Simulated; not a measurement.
# EPR of Ag on a K site in KCaF₃, from first principles

Density-functional theory (PBE) gave the hyperfine couplings of this centre in KCaF₃ (spin 1/2; the cell carries a charge of −1), and a spin Hamiltonian with them the powder spectrum at 9.4 GHz, with a chosen line width of 0.74 mT. Nothing here is fitted to an experiment.

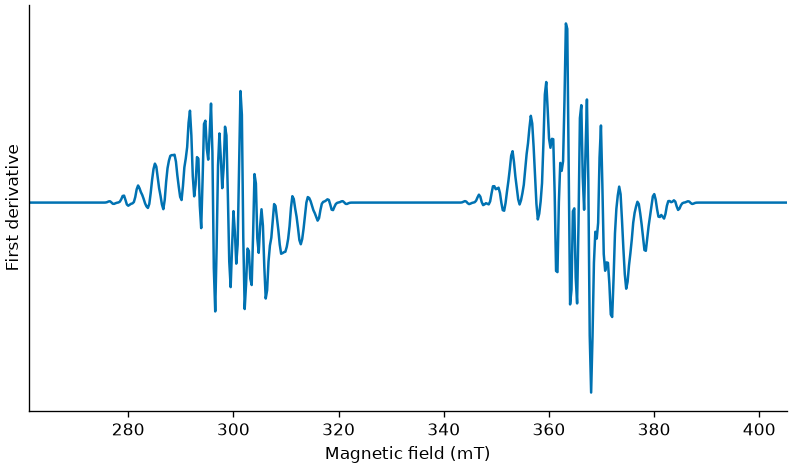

| nucleus | number | distance (Å) | abundance (%) | A_iso (MHz) | principal values (MHz) |
| --- | --- | --- | --- | --- | --- |
| ¹⁰⁹Ag | 1 | 0.00 | 48.16 | −1978.6 | −1978.6, −1978.6, −1978.6 |
| ¹⁹F | 12 | 3.34 | 100 | 87.8 | 67.7, 69.2, 126.4 |

The strongest coupling in the table to an abundant isotope is that of the ¹⁰⁹Ag nucleus: 1979 MHz or 70.6 mT. By itself it splits the signal into 2 lines. Half of natural silver is ¹⁰⁷Ag, with the same spin and a 13 % smaller coupling. Without any nuclei the signal would lie at 335.6 mT (g = 2.0011). The g shifts come from orbital moments inside spheres around the atoms. The cell has 20 atoms, which puts neighbouring centres 7.8 Å apart. That is far more crowded than in a dilute crystal. Atoms that lie as near to a neighbouring centre as to this one are left out, among them all K and Ca atoms, whose nuclei therefore don't show.

Unless a measurement is named, the values are calculated.

Wall times in the study that this comes from, which may hold more runs than are used here (K3Ca4AgF12, 20 atoms, charge -1, k-mesh 2×2×2), on shared hosts:

| program | run | level | cutoff | hardware | wall time |
| --- | --- | --- | --- | --- | --- |
| unnamed code | relaxation of atoms | PBE+U, spin-polarised | 420 eV | 4 threads of Arm Neoverse V1 | 13 s |
| unnamed code | SCF and magnetic anisotropy | PBE+U, spin-polarised | 420 eV | 4 threads of Arm Neoverse V1 | 68 s |
| unnamed code | SCF and magnetic anisotropy | PBE, spin-polarised | 420 eV | 4 threads of Arm Neoverse V1 | 68 s |
